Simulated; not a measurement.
# CdCl₂: infrared lines

CdCl₂ in the trigonal space group P3̄m1, a = 3.764 Å and c = 5.660 Å. Zone-centre modes computed with LDA by linear response (a plane-wave cutoff of 420 eV and 8 × 8 × 4 k-points), at the computed lattice constants. Each line is drawn with a width of 8 cm⁻¹, chosen for the plot; the lines are those of transverse modes, and the longitudinal ones of polar modes lie higher.

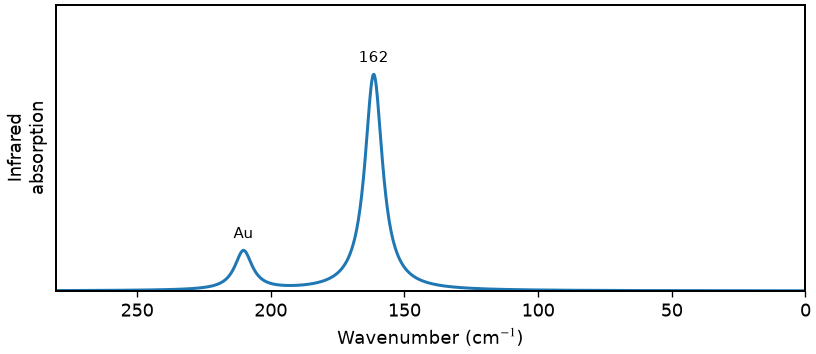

**At which wavenumber is the strongest infrared line?** 161.5 cm⁻¹.

**How many lines does the infrared spectrum show, counting those above 3 % of the strongest?** Two, although there are 6 optical modes at the zone centre.

| frequency (cm⁻¹) | modes | infrared (strongest = 100) |
| --- | --- | --- |
| 140.0 | 2 | 0 |
| 161.5 | 2 | 100 |
| 210.2 | 1 | 18 |
| 232.5 | 1 | 0 |

This is not the usual form of CdCl₂, which has the space group R3̄m.

The run (DFPT phonons, LDA, CdCl2, 3 atoms, k-mesh 8×8×4, cutoff 420 eV) took 4.5 min on 2 threads of Arm Neoverse N1, shared host.
